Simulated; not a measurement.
Run report: Ni$_{3}$Si, single-point calculation (part 1 of 2)

Ni$_{3}$Si (interface cell, 32 atoms in the cell), computed with DFT PBE, scalar-relativistic, plane waves, PAW, no spin polarisation.

The structure derives from an entry of the Crystallography Open Database. It belongs to a series of runs on one base structure; here: antiphase boundary on (1 1 0), shift by [0.5, 0, 0.5] of the cube, relaxed, on a denser mesh.

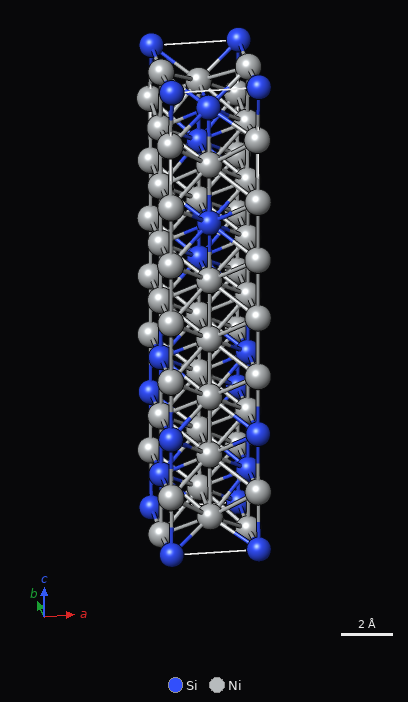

**Figure 1.** The structure (ball-and-stick view of the cell of the calculation, seen at an oblique angle). An atom can appear more than once, as a periodic image.

Summary:

- outcome: converged
- electrons treated: 464
- free energy: −145253.3155 eV
- Fermi energy: 17.499 eV
- gap on the k-point mesh: none (metallic)
- largest force (length of the vector): 0.007 eV/Å
- hardware: 4 threads of Intel Xeon (Granite Rapids), 32 GiB of memory available, shared host
- wall time: 7.5 min (CPU time 30 min)
- peak memory: 10 GiB

Notes:

The run has no spin polarisation, so a magnetic state may lie lower.

The input:
```yaml
crystal:
  lattice:
    - [3.5062675425, 0.0, 0.0]
    - [0.0, 4.9586111119, 0.0]
    - [0.0, 0.0, 19.8815026293]
  atoms:
    - { symbol: Si, position: [0.0, -0.045660829, 0.0052132519] }
    - { symbol: Si, position: [0.0, 0.4810697071, 0.1253979601] }
    - { symbol: Ni, position: [0.5, 0.2125113096, 0.0557668184] }
    - { symbol: Ni, position: [0.5, 0.7506351262, 0.1902468824] }
    - { symbol: Ni, position: [0.5, 0.7137099434, 0.0678373683] }
    - { symbol: Ni, position: [0.5, 0.2512632009, 0.1857424536] }
    - { symbol: Ni, position: [0.0, 0.4720845945, -0.0035521978] }
    - { symbol: Ni, position: [0.0, -0.0092968242, 0.1255801428] }
    - { symbol: Si, position: [0.0, 0.9948104513, 0.2506186031] }
    - { symbol: Si, position: [0.0, 0.4975368025, 0.3768676766] }
    - { symbol: Ni, position: [0.5, 0.2448098312, 0.3116642815] }
    - { symbol: Ni, position: [0.5, 0.7517712872, 0.437278975] }
    - { symbol: Ni, position: [0.5, 0.7443397131, 0.314035166] }
    - { symbol: Ni, position: [0.5, 0.2542333031, 0.4359126376] }
    - { symbol: Ni, position: [0.0, 0.4947412391, 0.2505959563] }
    - { symbol: Ni, position: [0.0, -0.0008781837, 0.3746576651] }
    - { symbol: Ni, position: [0.0, 0.9957666969, 0.5015873624] }
    - { symbol: Ni, position: [0.0, 0.5056602869, 0.623464834] }
    - { symbol: Ni, position: [0.5, 0.2508781837, 0.5628423349] }
    - { symbol: Ni, position: [0.5, 0.7552587609, 0.6869040437] }
    - { symbol: Si, position: [0.5, 0.7524631975, 0.5606323234] }
    - { symbol: Si, position: [0.5, 0.2551895487, 0.6868813969] }
    - { symbol: Ni, position: [0.0, 0.4982287128, 0.500221025] }
    - { symbol: Ni, position: [0.0, 0.0051901688, 0.6258357185] }
    - { symbol: Ni, position: [0.0, -0.0012632009, 0.7517575464] }
    - { symbol: Ni, position: [0.0, 0.5362900566, 0.8696626317] }
    - { symbol: Ni, position: [0.5, 0.2592968242, 0.8119198572] }
    - { symbol: Ni, position: [0.5, 0.7779154055, 0.9410521978] }
    - { symbol: Si, position: [0.5, 0.7689302929, 0.8121020399] }
    - { symbol: Si, position: [0.5, 0.295660829, 0.9322867481] }
    - { symbol: Ni, position: [0.0, 0.4993648738, 0.7472531176] }
    - { symbol: Ni, position: [0.0, 0.0374886904, 0.8817331816] }
basis:
  ecutwfc: 420
kpoints:
  mp_grid: { grid: [16, 12, 4] }
hamiltonian:
  xc: pbe
scf:
  occupations: { method: gaussian, width: 0.1 }
output:
  forces: true
  stress: true
  eigenvalues: true
  write_density: true
  write_potential: true
  elf: true
  volumetric_format: npy
```

Run as:
```bash
dft run input.yaml --threads 4 --pin off --max-ram 11264MiB --backend cpu --events-out ev --progress --plain --runs-dir out
```

What the program printed:
```
Engine: dft, x86_64-unknown-linux-gnu
Pseudopotentials: kind: paw
Pseudopotential: Si, paw, valence charge 4, recommended cutoff 420 eV (normal), Si.paw
Pseudopotential: Ni, paw, valence charge 18, recommended cutoff 420 eV (normal), Ni.paw
Functional definition: PBE
  parameter kappa = 0.804
  parameter beta = 0.06672455060314922
  exchange = pbe_x(kappa = kappa, mu = beta*pi^2/3)
  correlation = pbe_c(beta = beta)
Crystal: 32 atoms, lattice volume = 345.664 Å³
Basis set: ecut = 420 eV, 6741 PW (Γ), exchange–correlation on 48×72×270 points (8 copies of the dense FFT grid, shifted against one another)
Bands: 279, of which v1, the nominal top of the filled ones, is band 232 counted from 1 (231 counted from 0)
Symmetry: 4 space group operations
Space group: P21/m (ITA 11), of the structure as read, at distance tolerance 7.0e-5 Å
k-points: 234 of 768
Non-local potential: Si, projectors of the file, l = 0: 2, l = 1: 2, l = 2: 2
Non-local potential: Ni, projectors of the file, l = 0: 3, l = 1: 2, l = 2: 3, l = 3: 1
PAW form: soft (Blöchl's): semilocal exchange-correlation on the pseudo side does not see the compensation charge
PAW one-centre angular grid: Si, 110 points (default); XC on 64 Gauss nodes
PAW one-centre angular grid: Ni, 590 points (default); XC on 64 Gauss nodes
Initial density: superposition of atomic densities (neutral atoms: chi_scale 0, normalization atom), corrected by the library's trained network
Initial wavefunctions: pseudopotential atomic-orbital guess
Functional: x = pbe(κ = 0.804, μ = 0.2195149727645171), c = pbe(β = 0.06672455060314922)
SCF iter   1: F=—  HF=-145253.337473 eV  |F-HF|=—  |Δ(HF+E_count)|=         —  Δρ=8.57e-3  dr2=3.50e-1  ethr=1.77e-3  ⟨swp⟩=5.0  Hψ=221272  notcnv=0  defer=1018
preconditioner: auto → Kerker (q_TF=auto, 2.866 Å⁻¹)  [metal: Δε(μ)=0.001 eV  Ē_g=7.207 eV  σ=0.100 eV  W_gap=0.01  n_scr=144 (ndim 8)  ℏωp=32.9 eV  f_vac=0.000  D(μ)=17.39/eV (n_scr^D=156)]
the mixing steps aren't corrected for partly filled atomic shells, since the memory limit or a GPU had no room for it. The iterations and, of several solutions, the one reached can differ
SCF iter   2: F=—  HF=-145253.370924 eV  |F-HF|=—  |Δ(HF+E_count)|=   3.35e-2  Δρ=1.82e-2  dr2=1.06e0  ethr=7.55e-5  ⟨swp⟩=2.0  Hψ=131860  notcnv=0  defer=8421
SCF iter   3: F=—  HF=-145253.328823 eV  |F-HF|=—  |Δ(HF+E_count)|=   4.21e-2  Δρ=8.71e-3  dr2=3.59e-1  ethr=7.55e-5  ⟨swp⟩=2.0  Hψ=86483  notcnv=0  defer=8421
SCF iter   4: F=—  HF=-145253.324225 eV  |F-HF|=—  |Δ(HF+E_count)|=   4.60e-3  Δρ=6.69e-3  dr2=3.69e-1  ethr=7.55e-5  ⟨swp⟩=2.0  Hψ=62070  notcnv=0  defer=8421
SCF iter   5: F=—  HF=-145253.316273 eV  |F-HF|=—  |Δ(HF+E_count)|=   7.95e-3  Δρ=1.11e-3  dr2=1.47e-2  ethr=7.55e-5  ⟨swp⟩=1.0  Hψ=56864  notcnv=0  defer=8421
SCF iter   6: F=—  HF=-145253.315877 eV  |F-HF|=—  |Δ(HF+E_count)|=   3.96e-4  Δρ=1.12e-3  dr2=6.72e-3  ethr=3.17e-6  ⟨swp⟩=1.0  Hψ=56950  notcnv=0  defer=8392
SCF iter   7: F=—  HF=-145253.315635 eV  |F-HF|=—  |Δ(HF+E_count)|=   2.42e-4  Δρ=8.04e-4  dr2=3.58e-3  ethr=1.45e-6  ⟨swp⟩=1.9  Hψ=65002  notcnv=0  defer=8392
SCF iter   8: F=—  HF=-145253.315409 eV  |F-HF|=—  |Δ(HF+E_count)|=   2.26e-4  Δρ=2.59e-4  dr2=2.63e-4  ethr=7.71e-7  ⟨swp⟩=1.3  Hψ=57122  notcnv=0  defer=8392
SCF iter   9: F=—  HF=-145253.315396 eV  |F-HF|=—  |Δ(HF+E_count)|=   1.22e-5  Δρ=2.24e-4  dr2=2.91e-4  ethr=5.66e-8  ⟨swp⟩=2.1  Hψ=75492  notcnv=0  defer=8392
SCF iter  10: F=—  HF=-145253.315402 eV  |F-HF|=—  |Δ(HF+E_count)|=   5.79e-6  Δρ=1.46e-4  dr2=1.72e-4  ethr=5.66e-8  ⟨swp⟩=1.1  Hψ=56880  notcnv=0  defer=8392
SCF iter  11: F=—  HF=-145253.315393 eV  |F-HF|=—  |Δ(HF+E_count)|=   9.17e-6  Δρ=1.32e-4  dr2=9.24e-5  ethr=3.71e-8  ⟨swp⟩=1.2  Hψ=57039  notcnv=0  defer=8392
SCF iter  12: F=—  HF=-145253.315484 eV  |F-HF|=—  |Δ(HF+E_count)|=   9.11e-5  Δρ=6.22e-5  dr2=4.08e-5  ethr=1.99e-8  ⟨swp⟩=1.0  Hψ=64617  notcnv=0  defer=3281
SCF iter  13: F=—  HF=-145253.315484 eV  |F-HF|=—  |Δ(HF+E_count)|=   2.90e-7  Δρ=1.02e-4  dr2=5.73e-5  ethr=8.79e-9  ⟨swp⟩=1.9  Hψ=59031  notcnv=0  defer=3281
SCF iter  14: F=—  HF=-145253.315483 eV  |F-HF|=—  |Δ(HF+E_count)|=   1.01e-6  Δρ=4.65e-5  dr2=9.58e-6  ethr=8.79e-9  ⟨swp⟩=2.0  Hψ=61837  notcnv=0  defer=3281
SCF iter  15: F=—  HF=-145253.315483 eV  |F-HF|=—  |Δ(HF+E_count)|=   3.79e-7  Δρ=2.84e-5  dr2=3.39e-6  ethr=2.06e-9  ⟨swp⟩=1.1  Hψ=56891  notcnv=0  defer=3281
SCF iter  16: F=—  HF=-145253.315483 eV  |F-HF|=—  |Δ(HF+E_count)|=   1.06e-7  Δρ=1.78e-5  dr2=1.15e-6  ethr=7.30e-10  ⟨swp⟩=1.8  Hψ=60078  notcnv=0  defer=3281
SCF iter  17: F=—  HF=-145253.315483 eV  |F-HF|=—  |Δ(HF+E_count)|=   1.23e-7  Δρ=1.60e-5  dr2=1.10e-6  ethr=2.47e-10  ⟨swp⟩=2.0  Hψ=88676  notcnv=0  defer=3281
SCF iter  18: F=—  HF=-145253.315483 eV  |F-HF|=—  |Δ(HF+E_count)|=   4.69e-8  Δρ=6.01e-6  dr2=3.62e-7  ethr=2.37e-10  ⟨swp⟩=1.5  Hψ=58010  notcnv=0  defer=3281
SCF iter  19: F=—  HF=-145253.315483 eV  |F-HF|=—  |Δ(HF+E_count)|=   9.60e-9  Δρ=3.71e-6  dr2=2.32e-7  ethr=7.81e-11  ⟨swp⟩=1.0  Hψ=56864  notcnv=0  defer=3281
SCF iter  20: F=-145253.315483 eV  HF=-145253.315483 eV  |F-HF|=7.94e-8  |Δ(HF+E_count)|=   4.92e-9  Δρ=2.68e-6  dr2=8.13e-8  ethr=2.16e-11  ⟨swp⟩=11.0  Hψ=441395  notcnv=0
SCF 1 converged in 20 iterations: F = -145253.315483 eV  dr2 = 8.13e-8
  greatest PAW one-centre occupation: 1.001 electrons in one spin orbital (limit 2), on the Ni atom at site 25 (counted from 0), in its partial waves of l = 1
```

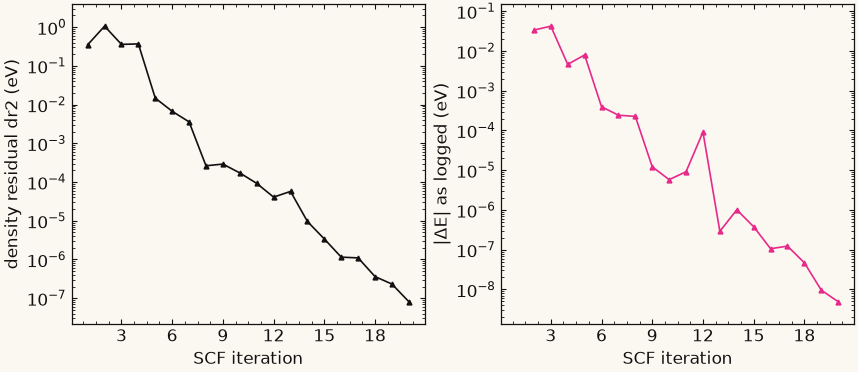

**Figure 2.** Convergence of the self-consistent field: density residual dr2 and size of the energy change against the SCF iteration. The residual comes down, with one marked jump up, by a factor of about 3, at step 2.

```
SCF converged after 20 iterations
Free energy (F): -145253.315483 eV
Harris-Foulkes:  -145253.315483 eV  (|F-HF|=7.94e-8)
Internal energy: -145253.224049 eV  (E = F + TS)
E sigma→0 (E₀):  -145253.269766 eV
Entropy (-TS):   -0.091433 eV (-2.857 meV/atom)
Fermi energy:    17.499459 eV
--- Per-component energies (eV) ---
  E_band       = -6774.147246
  E_kinetic    = 7170.170048
  E_local      = -95352.754083  (includes V_loc(G=0)·N_el)
  E_nonlocal   = 15463.641921
  E_hartree    = 40826.454141
  E_xc         = -2504.382267
  E_vxc        = -3036.627945  (∫ρ·V_xc dr)
  E_paw        = -43238.437051  (= ΣΔE_a)
  E_vpaw       = -12671.486492  (= ΣTr[D̂ρ^β])
  E_aug_tail   = 0.012184  (compensation charges beyond the density's cutoff)
  E_ewald      = -67617.928943
  E_smearing   = -0.091433  (= −TS)
  E_closure    = -0.000000  (closes the sum)
  Σ components = -145253.315483   (vs F -145253.315483, Δ=0.00e0)
--- Forces (eV/Å), atoms counted from 1 ---
  atom   1  Si     0.00000000    -0.00266609    -0.00229042
  atom   2  Si     0.00000000     0.00046597    -0.00182586
  atom   3  Ni     0.00000000    -0.00598310    -0.00206535
  atom   4  Ni     0.00000000     0.00048380    -0.00625220
  atom   5  Ni     0.00000000    -0.00038027     0.00342820
  atom   6  Ni     0.00000000     0.00158100     0.00493090
  atom   7  Ni     0.00000000     0.00229151    -0.00624499
  atom   8  Ni     0.00000000     0.00206321    -0.00053671
  atom   9  Si     0.00000000     0.00148640    -0.00133086
  atom  10  Si     0.00000000    -0.00132817     0.00495717
  atom  11  Ni     0.00000000    -0.00016184    -0.00390001
  atom  12  Ni     0.00000000     0.00654802    -0.00026599
  atom  13  Ni     0.00000000    -0.00241003    -0.00054208
  atom  14  Ni     0.00000000     0.00141683     0.00089854
  atom  15  Ni     0.00000000    -0.00161546     0.00199019
  atom  16  Ni     0.00000000    -0.00245100     0.00111546
  atom  17  Ni     0.00000000    -0.00141683    -0.00089854
  atom  18  Ni     0.00000000     0.00241003     0.00054208
  atom  19  Ni     0.00000000     0.00245100    -0.00111546
  atom  20  Ni     0.00000000     0.00161546    -0.00199019
  atom  21  Si     0.00000000     0.00132817    -0.00495717
  atom  22  Si     0.00000000    -0.00148640     0.00133086
  atom  23  Ni     0.00000000    -0.00654802     0.00026599
  atom  24  Ni     0.00000000     0.00016184     0.00390001
  atom  25  Ni     0.00000000    -0.00158100    -0.00493090
  atom  26  Ni     0.00000000     0.00038027    -0.00342820
  atom  27  Ni     0.00000000    -0.00206321     0.00053671
  atom  28  Ni     0.00000000    -0.00229151     0.00624499
  atom  29  Si     0.00000000    -0.00046597     0.00182586
  atom  30  Si     0.00000000     0.00266609     0.00229042
  atom  31  Ni     0.00000000    -0.00048380     0.00625220
  atom  32  Ni     0.00000000     0.00598310     0.00206535
  max |Σ_I F_I| component: 5.20e-18 eV/Å
--- Stress (GPa, compression-positive) ---
        1.236437      -0.000000      -0.000000
       -0.000000       0.338662      -0.825512
       -0.000000      -0.825512      -0.034108
  P = ⅓ Tr σ = 0.5137 GPa (5.137 kbar)
--- Band table (eV; the first three rows and the last of 234) ---
  k-point 0: bands = ["-85.8935", "-85.8859", "-85.8312", "-85.8312", "-85.7330", "-85.7330", "-85.6946", "-85.6944", "-85.6769", "-85.6769", ... 69 levels left out ..., "-45.9725", "-45.9663", "-45.9555", "-45.9553", "-45.9532", "-45.9486", "-45.9429", "-45.9412", "-45.9337", "-45.9227", "-45.9122", "-45.9115", "-45.9104", "-45.8933", "-45.8888", "-45.8804", "-45.8597", "5.1643", "5.8547", "5.9037", "6.8383", "6.9251", "8.1976", "8.2857", "9.2903", "10.9249", "11.2094", "11.2388", "11.5499",
      "11.6813", "11.8745", "11.9731", "12.1668", "12.2335", "12.4606", "12.4838", "12.6425", "12.8382", "12.9342", "12.9353", "13.2706", "13.3285", "13.3340", "13.3946", "13.3988", "13.4777", "13.5366", "13.5969", "13.6045", "13.6804", "13.6805", "13.7853", "13.7887", "13.8323", "13.8940", "13.9062", "13.9064", "13.9156", "13.9566", "13.9794", "14.0055", "14.0429", "14.1133", "14.1742", "14.2156", "14.2278", "14.4605", "14.5392", "14.5433",
      "14.5458", "14.6496", "14.6571", "14.7449", "14.8039", "14.8125", "14.8541", "14.8972", "14.9200", "15.0231", "15.1108", "15.1335", "15.1405", "15.2029", "15.2061", "15.2975", "15.3423", "15.3832", "15.5021", "15.5408", "15.5494", "15.5707", "15.6036", "15.6653", "15.6858", "15.6973", "15.8181", "15.8390", "15.8918", "15.9080", "15.9298", "15.9303", "15.9697", "15.9738", "16.0214", "16.0467", "16.0629", "16.0795", "16.1121", "16.1190",
      "16.1449", "16.1725", "16.1922", "16.1968", "16.2437", "16.2550", "16.2825", "16.3101", "16.3359", "16.3407", "16.3941", "16.4228", "16.4779", "16.4942", "16.4950", "16.5150", "16.5555", "16.6187", "16.6282", "16.6600", "16.6930", "16.7283", "16.7328", "16.7664", "16.7912", "16.8055", "16.8208", "16.8283", "16.8357", "16.8809", "16.8992", "16.9270", "16.9379", "17.0015", "17.0070", "17.0139", "17.0560", "17.1578", "17.1830", "17.2207",
      "17.2365", "17.2910", "17.3917", "17.4525", "17.5152", "17.6372", "17.7588", "17.8290", "18.0287", "18.0374", "18.1425", "18.1525", "18.2157", "18.2750", "18.3165", "18.3914", "18.9681", "19.1805", "19.8983", "20.0796", "20.9768", "21.7791", "21.7978", "21.8947", "21.9592", "22.4917", "22.6392", "22.9749", "23.1175", "23.2009", "23.2994", "23.4839", "23.5684", "23.6707", "24.1871", "24.4007", "24.5218", "24.5677", "24.5786", "24.7773",
      "24.9877", "25.0483", "25.3557", "25.4866", "25.5022", "25.7200", "25.8829", "26.0865", "26.2509", "26.3687", "26.4647"]
```
